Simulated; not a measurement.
# Cd interstitial in Na₂CdCl₄: how the atoms around it move

A Cd interstitial in Na₂CdCl₄, a crystal with space group Pbam: charge state +1, in a supercell of 43 atoms whose total spin moment was set to 1 μB. The atoms were relaxed with PBEsol.

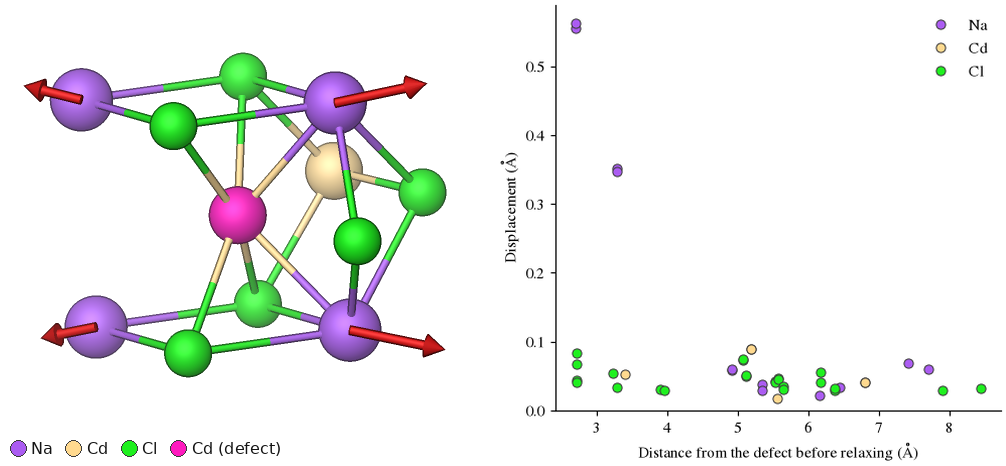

Left: the surroundings of the defect before relaxing, with arrows 3 times as long as the displacements. Right: how far each other atom moves.

The nearest neighbours of the Cd atom are two Na and four Cl. Their distance from it grows from 2.72 to 2.92 Å on average. They don't all do so alike: afterwards they lie between 2.73 and 3.26 Å away. Two Cl from farther out come as near as that, 3.32–3.33 Å away. Cd itself leaves the site's centre by 0.11 Å. The largest displacement of another atom is 0.56 Å; beyond 3.5 Å, half the shortest distance between a defect and its periodic image, no atom moves by more than 0.09 Å.

Run time: 2.1 min on 4 threads of Arm Neoverse V2, shared host (relaxation of atoms, PBEsol, spin-polarised, Na12Cd7Cl24, 43 atoms, charge +1, k-mesh 1×1×1, cutoff 420 eV).
